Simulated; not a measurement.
# TlMo4F: what a guessed cell relaxes into, part 2 of 4

Aim: relax a trial structure of TlMo4F and see where it ends.

DFT PBE, scalar-relativistic, plane waves, PAW. The steps go on from the part before.

### Step 3. A loose first relaxation

The input, input.yaml:

```yaml
crystal:
  lattice:
    - [0.0, 3.94754077, 3.94754077]
    - [3.94754077, 0.0, 3.94754077]
    - [3.94754077, 3.94754077, 0.0]
  atoms:
    - { symbol: Tl, position: [0.25, 0.25, 0.25] }
    - { symbol: Mo, position: [0.62487395, 0.12537816, 0.62487395], spin: 1.0 }
    - { symbol: Mo, position: [0.62487395, 0.62487395, 0.12537816], spin: 1.0 }
    - { symbol: Mo, position: [0.62487395, 0.62487395, 0.62487395], spin: 1.0 }
    - { symbol: Mo, position: [0.12537816, 0.62487395, 0.62487395], spin: -1.0 }
    - { symbol: F, position: [0.0, 0.0, 0.0] }
basis:
  ecutwfc: 420
kpoints:
  mp_grid: { grid: [4, 4, 4] }
hamiltonian:
  xc: pbe
scf:
  occupations: { method: gaussian, width: 0.1 }
  lower_state_search: "off"
output:
  forces: true
  stress: true
  eigenvalues: true
  populations: true
magnetization:
  spin_polarized: true
relax:
  adjacent_minimum: "off"
  f_tol: 0.04
  max_steps: 70
  cell: { stress_tol: 0.4 }
```

Launch:

```console
$ dft run input.yaml --threads 1 --pin off --max-ram 2560MiB --backend cpu --events-out ev --progress --plain --runs-dir out
```

What it wrote:

```text
Warning: RAYON_NUM_THREADS=1 ignored (pool sized by the plan → 1); use --threads N
Engine: dft, aarch64-unknown-linux-gnu
Pseudopotentials: kind: paw
Pseudopotential: Tl, paw, valence charge 13, recommended cutoff 420 eV (normal), Tl.paw
Pseudopotential: Mo, paw, valence charge 14, recommended cutoff 420 eV (normal), Mo.paw
Pseudopotential: F, paw, valence charge 7, recommended cutoff 420 eV (normal), F.paw
Functional definition: PBE
  parameter kappa = 0.804
  parameter beta = 0.06672455060314922
  exchange = pbe_x(kappa = kappa, mu = beta*pi^2/3)
  correlation = pbe_c(beta = beta)
Crystal: 6 atoms, lattice volume = 123.030 Å³
Basis set: ecut = 420 eV, 2421 PW (Γ), exchange–correlation on 80×80×80 points (8 copies of the dense FFT grid, shifted against one another)
Bands: 48, of which v1, the nominal top of the filled ones, is band 38 counted from 1 (37 counted from 0)
Symmetry: 6 space group operations
Space group: R3m (ITA 160), of the structure as read, at distance tolerance 5.0e-5 Å
Magnetic group: BNS 160.65 (UNI 1295), of the structure as read, at distance tolerance 5.0e-5 Å
k-points: 13 of 64 (time reversal used)
Non-local potential: Tl, projectors of the file, l = 0: 2, l = 1: 2, l = 2: 2, l = 3: 1
Non-local potential: Mo, projectors of the file, l = 0: 3, l = 1: 2, l = 2: 2, l = 3: 1
Non-local potential: F, projectors of the file, l = 0: 2, l = 1: 2, l = 2: 1
PAW form: soft (Blöchl's): semilocal exchange-correlation on the pseudo side does not see the compensation charge
PAW one-centre angular grid: Tl, 590 points (default); XC on 64 Gauss nodes
PAW one-centre angular grid: Mo, 590 points (default); XC on 64 Gauss nodes
PAW one-centre angular grid: F, 110 points (default); XC on 64 Gauss nodes
Starting moments: Σ|m| = 4 μB on 4 of 6 sites
Initial wavefunctions: pseudopotential atomic-orbital guess
Functional: x = pbe(κ = 0.804, μ = 0.2195149727645171), c = pbe(β = 0.06672455060314922)
SCF iter   1: F=—  HF=-32093.765595 eV  |F-HF|=—  |Δ(HF+E_count)|=         —  Δρ=1.95e-1 (↑1.94e-1 ↓1.95e-1)  dr2=2.60e2  dr2_m=8.44e-1  M=0.528 μB ∫|m|=1.723 μB  β_m=0.30  ethr=3.10e-3  ⟨swp⟩=5.8  Hψ=4519  notcnv=0
preconditioner: auto → Kerker (q_TF=auto, 2.518 Å⁻¹)  [metal: Δε(μ)=0.060 eV  Ē_g=7.649 eV  σ=0.100 eV  W_gap=0.31  n_scr=26 (ndim 8)  ℏωp=22.2 eV  f_vac=0.000  D(μ)=3.94/eV (n_scr^D=26)]
spin=Collinear: Kerker preconditioning applied to the charge; magnetization (m = ρ↑ − ρ↓) channel mixes plain (no charge-response kernel on spin).
SCF iter   2: F=—  HF=-32073.579634 eV  |F-HF|=—  |Δ(HF+E_count)|=    2.02e1  Δρ=7.96e-2 (↑7.96e-2 ↓7.18e-2)  dr2=2.01e1  dr2_m=4.70e-1  M=0.442 μB ∫|m|=1.707 μB  β_m=0.30  ethr=3.10e-3  ⟨swp⟩=3.0  Hψ=2795  notcnv=0  defer=50
SCF iter   3: F=—  HF=-32070.309973 eV  |F-HF|=—  |Δ(HF+E_count)|=    3.27e0  Δρ=4.62e-2 (↑4.62e-2 ↓3.97e-2)  dr2=7.50e0  dr2_m=2.56e-1  M=0.361 μB ∫|m|=1.607 μB  β_m=0.30  ethr=3.10e-3  ⟨swp⟩=2.4  Hψ=2250  notcnv=0  defer=57
SCF iter   4: F=—  HF=-32070.489727 eV  |F-HF|=—  |Δ(HF+E_count)|=   1.80e-1  Δρ=7.99e-2 (↑7.73e-2 ↓7.99e-2)  dr2=3.57e1  dr2_m=1.37e-1  M=0.463 μB ∫|m|=1.443 μB  β_m=0.30  ethr=3.10e-3  ⟨swp⟩=4.4  Hψ=3228  notcnv=0  defer=49
SCF iter   5: F=—  HF=-32068.921367 eV  |F-HF|=—  |Δ(HF+E_count)|=    1.57e0  Δρ=2.25e-2 (↑2.19e-2 ↓2.25e-2)  dr2=1.75e0  dr2_m=7.89e-2  M=0.242 μB ∫|m|=1.426 μB  β_m=0.30  ethr=3.10e-3  ⟨swp⟩=2.6  Hψ=2318  notcnv=0  defer=37
SCF iter   6: F=—  HF=-32068.824992 eV  |F-HF|=—  |Δ(HF+E_count)|=   9.64e-2  Δρ=2.65e-2 (↑2.38e-2 ↓2.65e-2)  dr2=2.83e0  dr2_m=3.19e-2  M=0.465 μB ∫|m|=1.571 μB  β_m=0.30  ethr=2.30e-3  ⟨swp⟩=2.8  Hψ=2242  notcnv=0  defer=51
SCF iter   7: F=—  HF=-32068.641952 eV  |F-HF|=—  |Δ(HF+E_count)|=   1.83e-1  Δρ=1.31e-2 (↑1.19e-2 ↓1.31e-2)  dr2=5.37e-1  dr2_m=2.02e-2  M=0.392 μB ∫|m|=1.498 μB  β_m=0.30  ethr=2.30e-3  ⟨swp⟩=1.7  Hψ=1514  notcnv=0  defer=44
SCF iter   8: F=—  HF=-32068.603838 eV  |F-HF|=—  |Δ(HF+E_count)|=   3.81e-2  Δρ=6.73e-3 (↑6.73e-3 ↓5.99e-3)  dr2=1.28e-1  dr2_m=1.81e-2  M=0.242 μB ∫|m|=1.345 μB  β_m=0.30  ethr=7.06e-4  ⟨swp⟩=2.0  Hψ=1923  notcnv=0  defer=46
Mixer restart at iter 8: flushing history
spin-set hold released at iteration 8 (site moments contracting): the magnetisation degrees of freedom join the quasi-Newton model from the next iteration; the mixer history was flushed
SCF iter   9: F=—  HF=-32068.589731 eV  |F-HF|=—  |Δ(HF+E_count)|=   1.41e-2  Δρ=3.29e-3 (↑3.29e-3 ↓3.16e-3)  dr2=5.32e-3  dr2_m=9.92e-3  M=0.246 μB ∫|m|=1.329 μB  β_m=0.35  ethr=1.68e-4  ⟨swp⟩=2.0  Hψ=1995  notcnv=0  defer=46
SCF iter  10: F=—  HF=-32068.592735 eV  |F-HF|=—  |Δ(HF+E_count)|=   3.00e-3  Δρ=2.46e-3 (↑2.46e-3 ↓2.17e-3)  dr2=2.75e-3  dr2_m=5.28e-3  M=0.210 μB ∫|m|=1.270 μB  β_m=0.54  ethr=7.00e-6  ⟨swp⟩=1.6  Hψ=1254  notcnv=0  defer=46
SCF iter  11: F=—  HF=-32068.597594 eV  |F-HF|=—  |Δ(HF+E_count)|=   4.86e-3  Δρ=1.87e-3 (↑4.81e-4 ↓1.87e-3)  dr2=1.28e-2  dr2_m=9.96e-4  M=0.135 μB ∫|m|=1.123 μB  β_m=0.49  ethr=3.61e-6  ⟨swp⟩=2.0  Hψ=1604  notcnv=0  defer=46
SCF iter  12: F=—  HF=-32068.597660 eV  |F-HF|=—  |Δ(HF+E_count)|=   6.63e-5  Δρ=7.63e-4 (↑7.63e-4 ↓6.02e-4)  dr2=2.49e-4  dr2_m=4.91e-4  M=0.106 μB ∫|m|=1.068 μB  β_m=0.74  ethr=3.61e-6  ⟨swp⟩=2.0  Hψ=1468  notcnv=0  defer=46
SCF iter  13: F=—  HF=-32068.599350 eV  |F-HF|=—  |Δ(HF+E_count)|=   1.69e-3  Δρ=5.14e-4 (↑4.85e-4 ↓5.14e-4)  dr2=2.92e-5  dr2_m=2.71e-4  M=0.048 μB ∫|m|=0.895 μB  β_m=0.87  ethr=3.28e-7  ⟨swp⟩=2.2  Hψ=2210  notcnv=0  defer=46
SCF iter  14: F=—  HF=-32068.600545 eV  |F-HF|=—  |Δ(HF+E_count)|=   1.19e-3  Δρ=4.05e-4 (↑3.84e-4 ↓4.05e-4)  dr2=1.93e-5  dr2_m=1.71e-4  M=0.013 μB ∫|m|=0.732 μB  β_m=0.70  ethr=3.84e-8  ⟨swp⟩=3.0  Hψ=2650  notcnv=0  defer=46
SCF iter  15: F=—  HF=-32068.601496 eV  |F-HF|=—  |Δ(HF+E_count)|=   9.51e-4  Δρ=2.90e-4 (↑2.90e-4 ↓2.89e-4)  dr2=1.39e-5  dr2_m=9.27e-5  M=-0.011 μB ∫|m|=0.547 μB  β_m=0.65  ethr=2.53e-8  ⟨swp⟩=3.2  Hψ=2960  notcnv=0  defer=46
SCF iter  16: F=—  HF=-32068.602213 eV  |F-HF|=—  |Δ(HF+E_count)|=   7.17e-4  Δρ=1.63e-4 (↑1.59e-4 ↓1.63e-4)  dr2=7.67e-6  dr2_m=2.75e-5  M=-0.009 μB ∫|m|=0.339 μB  β_m=0.98  ethr=1.83e-8  ⟨swp⟩=3.3  Hψ=3073  notcnv=0  defer=46
SCF iter  17: F=—  HF=-32068.602546 eV  |F-HF|=—  |Δ(HF+E_count)|=   3.33e-4  Δρ=1.43e-4 (↑1.09e-4 ↓1.43e-4)  dr2=5.31e-5  dr2_m=5.93e-6  M=-0.010 μB ∫|m|=0.132 μB  β_m=0.99  ethr=1.01e-8  ⟨swp⟩=3.8  Hψ=3248  notcnv=0  defer=46
SCF iter  18: F=—  HF=-32068.602583 eV  |F-HF|=—  |Δ(HF+E_count)|=   3.73e-5  Δρ=9.65e-5 (↑9.65e-5 ↓6.92e-5)  dr2=1.80e-5  dr2_m=2.22e-6  M=-0.006 μB ∫|m|=0.077 μB  β_m=0.94  ethr=1.01e-8  ⟨swp⟩=3.0  Hψ=2533  notcnv=0  defer=48
SCF iter  19: F=—  HF=-32068.602600 eV  |F-HF|=—  |Δ(HF+E_count)|=   1.70e-5  Δρ=3.39e-5 (↑2.74e-5 ↓3.39e-5)  dr2=4.98e-6  dr2_m=2.68e-7  M=-0.002 μB ∫|m|=0.022 μB  β_m=0.95  ethr=1.01e-8  ⟨swp⟩=3.0  Hψ=2482  notcnv=0  defer=48
SCF iter  20: F=—  HF=-32068.602602 eV  |F-HF|=—  |Δ(HF+E_count)|=   1.35e-6  Δρ=2.73e-5 (↑2.31e-5 ↓2.73e-5)  dr2=5.48e-6  dr2_m=7.85e-8  M=-0.001 μB ∫|m|=0.008 μB  β_m=0.95  ethr=6.56e-9  ⟨swp⟩=2.0  Hψ=2092  notcnv=0  defer=48
SCF iter  21: F=—  HF=-32068.602602 eV  |F-HF|=—  |Δ(HF+E_count)|=   1.10e-9  Δρ=1.66e-5 (↑1.66e-5 ↓1.63e-5)  dr2=1.90e-6  dr2_m=2.51e-8  M=-0.001 μB ∫|m|=0.003 μB  β_m=0.73  ethr=6.56e-9  ⟨swp⟩=2.0  Hψ=1475  notcnv=0  defer=48
SCF iter  22: F=—  HF=-32068.602602 eV  |F-HF|=—  |Δ(HF+E_count)|=   1.18e-7  Δρ=6.06e-6 (↑5.97e-6 ↓6.06e-6)  dr2=2.60e-7  dr2_m=3.13e-9  M=-0.000 μB ∫|m|=0.001 μB  β_m=0.82  ethr=2.50e-9  ⟨swp⟩=1.7  Hψ=1316  notcnv=0  defer=48
iter 23 did not close the SCF: its close was put off for a magnetic moment that had not settled (scf_convergence_deferred on its scf_iter line)
SCF iter  23: F=-32068.602602 eV  HF=-32068.602602 eV  |F-HF|=1.71e-8  |Δ(HF+E_count)|=   1.38e-8  Δρ=1.65e-6 (↑1.65e-6 ↓1.54e-6)  dr2=1.97e-8  dr2_m=2.43e-10  M=-0.000 μB ∫|m|=0.001 μB  β_m=0.90  ethr=1.32e-10  ⟨swp⟩=9.9  Hψ=4208  notcnv=0
iter 24 did not close the SCF: its close was put off until two iterations running show no level that it waits for move by more than its bar (scf_convergence_deferred on its scf_iter line)
SCF iter  24: F=-32068.602602 eV  HF=-32068.602602 eV  |F-HF|=7.64e-10  |Δ(HF+E_count)|=  1.42e-10  Δρ=3.73e-7 (↑3.73e-7 ↓3.60e-7)  dr2=8.78e-10  dr2_m=1.14e-11  M=-0.000 μB ∫|m|=0.000 μB  β_m=0.85  ethr=2.59e-11  ⟨swp⟩=1.9  Hψ=3278  notcnv=0
SCF iter  25: F=-32068.602602 eV  HF=-32068.602602 eV  |F-HF|=0.00e0  |Δ(HF+E_count)|=  6.55e-11  Δρ=5.77e-8 (↑5.48e-8 ↓5.77e-8)  dr2=1.17e-11  dr2_m=1.48e-12  M=-0.000 μB ∫|m|=0.000 μB  ethr=1.15e-12  ⟨swp⟩=1.0  Hψ=2868  notcnv=0
WARN: the starting moments were not kept: the SCF closed with an absolute magnetisation of 4.9e-5 μB, where they sum to 4 μB in size (4 sites). That is at most 0.1 of that sum. Measured as dr2_m measures the in/out step, that magnetisation stands 2.0e-10 eV from none, at or under the dr2_threshold of 1.0e-7 eV: it is no larger than a step whose dr2_m would equal this threshold. The system may hold no moment; this SCF shows only that its start led to no more than that. To try another start: raise the starting moments (crystal.atoms[].spin, magnetization.per_species, magnetization.initial_magnetization, or on a non-collinear deck that types none of these the spinor_matrix: blocks that start its atoms; where the total moment is fixed, keep their sum and leave initial_magnetization as it is; typed ones take the place of any that the run laid by itself, positive ones on a crystal's lanthanoids without a Hubbard term where scf.initial_density.shell_occupations: [] is typed) or, if the notice of its spin-set hold's release reads "site moments contracting" or "site moments show no strong build", lengthen the hold (scf.mixing.spin_hold: { on: { confirm: 4 } }). Each may lead to a state that holds a moment. A second SCF, from the converged charge density, with the starting moments and any scf.initial_density.shell_occupations laid on it anew, would have followed, and was not run: the deck does not ask for one (magnetization.retry_lost_moments is false, the default). To let it run, set magnetization.retry_lost_moments: true and run the deck again, where that key's refused combinations let it; where memory then withholds it, that run's warning says so.
SCF 1 converged in 25 iterations: F = -32068.602602 eV  dr2 = 1.17e-11
relax step   1: F+E_penalty+E_count = -32068.60260160 eV  Δ(F+E_penalty+E_count) = +0.000e0 eV  max|allowed force component| = 6.623e-1 eV/Å  Δτ_max = 0.0000 Å  P = -15.867 GPa  Ω = 123.030 Å³  (25 SCF iters, dr2 threshold 1.00e-7 eV, accepted)
[... 22 lines left out ...]
relax step   2: F+E_penalty+E_count = -32069.94810044 eV  Δ(F+E_penalty+E_count) = -1.345e0 eV  max|allowed force component| = 4.415e-1 eV/Å  Δτ_max = 0.0687 Å  P = -0.012 GPa  Ω = 105.904 Å³  energy of the carried Pulay correction = +1.528e-2 eV  (11 SCF iters, dr2 threshold 6.00e-7 eV, accepted)
[... 20 lines left out ...]
relax step   3: F+E_penalty+E_count = -32069.94590181 eV  Δ(F+E_penalty+E_count) = +2.199e-3 eV  max|allowed force component| = 4.344e-1 eV/Å  Δτ_max = 0.0502 Å  P = +3.931 GPa  Ω = 104.839 Å³  energy of the carried Pulay correction = +1.630e-2 eV  (11 SCF iters, dr2 threshold 6.00e-7 eV, rejected (line search))
[... 17 lines left out ...]
relax step   4: F+E_penalty+E_count = -32069.99088686 eV  Δ(F+E_penalty+E_count) = -4.279e-2 eV  max|allowed force component| = 8.835e-2 eV/Å  Δτ_max = 0.0246 Å  P = +0.134 GPa  Ω = 106.466 Å³  energy of the carried Pulay correction = +1.474e-2 eV  (11 SCF iters, accepted)
[... 17 lines left out ...]
relax step   5: F+E_penalty+E_count = -32069.99277295 eV  Δ(F+E_penalty+E_count) = -1.886e-3 eV  max|allowed force component| = 3.636e-3 eV/Å  Δτ_max = 0.0065 Å  P = +0.085 GPa  Ω = 106.734 Å³  energy of the carried Pulay correction = +1.448e-2 eV  (9 SCF iters, dr2 threshold 4.88e-7 eV, accepted)
[... 12 lines left out ...]
relax step   6: F+E_penalty+E_count = -32069.98466302 eV  Δ(F+E_penalty+E_count) = +8.110e-3 eV  max|allowed force component| = 3.359e-3 eV/Å  Δτ_max = 0.0000 Å  P = -0.023 GPa  Ω = 106.734 Å³  stress off target by 2.26e-2 GPa  SCF on the basis re-selected at this cell (its energy is not comparable with the rows above)  (5 SCF iters)
basis re-selected at this cell: Δ(F+E_penalty+E_count) = +8.110e-3 eV, ΔP = -0.108 GPa vs the last step (what re-selecting the basis moved, of the pressure what is left beyond the Pulay correction that the steps carried, after the strain that the cell walked since its last selection, with what the two solves' SCF thresholds leave and, on support functions, any second-order correction that the steps lacked; it is no measure of the basis error at this ecutwfc). The dense FFT grid was sized anew with the basis: this SCF ran on 36×36×36 points, the steps before it on 40×40×40, so part of this shift can come from that change (see relax.cell in the input reference). This SCF's stress stands 2.26e-2 GPa from its target on what of the cell is left free (relax.cell.stress_tol is 4.00e-1 GPa) and its largest allowed force component is 3.36e-3 eV/Å (relax.f_tol is 4.00e-2 eV/Å): within both
SCF converged after 5 iterations
Magnetization: 0.0000 μB (38.0000 up, 38.0000 down)
Absolute magnetization: 0.0000 μB (∫|ρ↑−ρ↓|, with the PAW one-centre terms)
Spin contamination: 0.0000 ħ² per cell (⟨S²⟩ above its minimum at these occupations)
Per-site moments (μB) at R_I (Å): [(-5.180182458195929e-9, 1.2949881426886378), (-3.7110647578821178e-6, 1.0351019670061647), (-3.7110647580210697e-6, 1.0351019670061652), (-3.7110647581422213e-6, 1.0351019670061647), (1.1156227321018257e-5, 1.035101982180383), (-1.679280464893778e-8, 1.2815494433498809)]
Free energy (F): -32069.984663 eV
Harris-Foulkes:  -32069.984663 eV  (|F-HF|=1.33e-9)
Internal energy: -32069.977581 eV  (E = F + TS)
E sigma→0 (E₀):  -32069.981122 eV
Entropy (-TS):   -0.007082 eV (-1.180 meV/atom)
Fermi energy:    15.227780 eV
--- Per-component energies (eV) ---
  E_band       = -427.598518
  E_kinetic    = 2308.776484
  E_local      = -5444.490600  (includes V_loc(G=0)·N_el)
  E_nonlocal   = 970.726032
  E_hartree    = 1907.677169
  E_xc         = -1038.983447
  E_vxc        = -1153.624451  (∫ρ·V_xc dr)
  E_paw        = -23176.181753  (= ΣΔE_a)
  E_vpaw       = -924.342139  (= ΣTr[D̂ρ^β])
  E_aug_tail   = 0.002212  (compensation charges beyond the density's cutoff)
  E_ewald      = -7597.503678
  E_smearing   = -0.007082  (= −TS)
  E_closure    = 0.000000  (closes the sum)
  Σ components = -32069.984663   (vs F -32069.984663, Δ=0.00e0)
--- Forces (eV/Å), atoms counted from 1 ---
  atom   1  Tl    -0.00000271     0.00000271     0.00000271
  atom   2  Mo    -0.00335372     0.00335372    -0.00335996
  atom   3  Mo    -0.00335372    -0.00335996     0.00335372
  atom   4  Mo     0.00335996     0.00335372     0.00335372
  atom   5  Mo     0.00335931    -0.00335931    -0.00335931
  atom   6  F     -0.00000566     0.00000566     0.00000566
  max |Σ_I F_I| component: 3.45e-6 eV/Å
--- Stress (GPa, compression-positive) ---
       -0.022590      -0.000018      -0.000018
       -0.000018      -0.022590       0.000018
       -0.000018       0.000018      -0.022590
  P = ⅓ Tr σ = -0.0226 GPa (-0.226 kbar)
--- Band table (eV; the first three rows and the last of 26) ---
  k-point 0 ↑: bands = ["-46.0212", "-45.6565", "-45.6565", "-45.6565", "-21.2817", "-20.4249", "-20.4249", "-20.4249", "-20.1596", "-20.1596", "-19.4348", "-19.4348", "-19.4348", "-19.1358", "-19.1358", "-19.1358", "-6.9475", "3.8506", "3.8506", "3.8738", "3.8738", "3.8738", "7.3504", "9.1820", "10.3911", "10.3911", "10.3911", "11.4041", "11.4041", "11.4041", "12.4052", "12.4052", "12.8825", "12.8825", "12.8825", "16.6364", "16.7414", "16.7414", "16.7414", "16.8631", "16.8631", "16.8631", "17.0944", "17.0944", "17.9016", "17.9016", "17.9016", "19.5565"]
[... 3 lines left out ...]
--- Relaxed structure (5 steps of the walk, 4 accepted, 1 SCFs on fresh bases) ---
  F+E_penalty+E_count = -32069.98466302 eV   max|allowed force component| = 3.359e-3 eV/Å   (the final SCF, on the basis selected at the relaxed cell)
  cell:  # Å, volume = 106.7336 Å³
    - [-6.64724085701022e-7, 3.7649310509680864, 3.7649310509680864]
    - [3.764930386244001, 2.027389241120929e-17, 3.764930386244001]
    - [3.764930386244001, 3.764930386244001, 4.73056254338502e-17]
  atoms:
    - { symbol: Tl, position: [0.24999999324729877, 0.2500000022509004, 0.25000000225090047] }
    - { symbol: Mo, position: [0.6321777203314147, 0.10346670876745623, 0.6321777854505644] }
    - { symbol: Mo, position: [0.632177720331415, 0.6321777854505646, 0.10346670876745612] }
    - { symbol: Mo, position: [0.6321777203314148, 0.6321777854505647, 0.6321777854505646] }
    - { symbol: Mo, position: [0.10346652919782184, 0.632177823600726, 0.632177823600726] }
    - { symbol: F, position: [3.2656063496690987e-7, -1.0885354498857319e-7, -1.0885354498917747e-7] }
--- Löwdin populations: 6 sites ---
  site symbol       q [e]    m [muB]
     0     Tl     13.3924    -0.0000
     1     Mo     13.7070    -0.0000
     2     Mo     13.7070    -0.0000
     3     Mo     13.7070    -0.0000
     4     Mo     13.7070     0.0000
     5      F      7.5422    -0.0000
  spilling = 0.003125 (of n_electrons = 76.000000)
```

It took 3.6 min on 1 thread of Arm Neoverse N1, shared host; peak memory 0.5 GiB.

Step by step:

```
step  energy from step 1 (eV/cell)  largest force component (eV/Å)  pressure (GPa)  volume (Å³)
   1                        0.0000                          0.6623          -15.87       123.03
   2                       -1.3455                          0.4415           -0.01       105.90
   3                       -1.3433                          0.4344            3.93       104.84
   4                       -1.3883                          0.0883            0.13       106.47
   5                       -1.3902                          0.0036            0.09       106.73
   6                       -1.3821                          0.0034           -0.02       106.73
```

Step 1 is the start. Step 6 repeats the geometry before it on a plane-wave basis chosen anew for that cell, so its energy need not be comparable with the rows above. Step 3 was tried and not accepted.

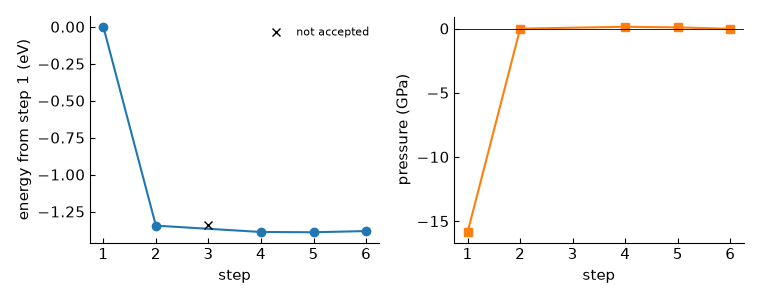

Energy and pressure along the relaxation.

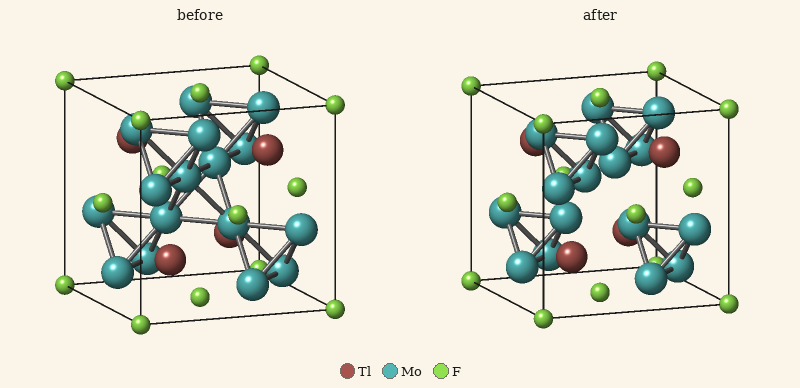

The structure before (left) and after (right) the relaxation, drawn at the same scale.

Lengths and angles in the start's conventional setting:

|  | before | after | change |
| --- | --- | --- | --- |
| a (Å) | 7.895 | 7.530 | -4.6 % |
| b (Å) | 7.895 | 7.530 | -4.6 % |
| c (Å) | 7.895 | 7.530 | -4.6 % |
| volume (Å³/atom) | 20.50 | 17.79 | -13.2 % |
| shortest distance (Å) | 2.789 | 2.509 | -10.0 % |
| space group (0.01 Å) | F-43m | F-43m | same |

Per atom:

```csv
atom,Löwdin electrons
Tl1,13.39
Mo2,13.71
Mo3,13.71
Mo4,13.71
Mo5,13.71
F6,7.54
```

The Löwdin counts miss 0.24 of the 76 electrons, which the atomic orbitals do not span, so they are no charges.

[end of part 2 of 4]
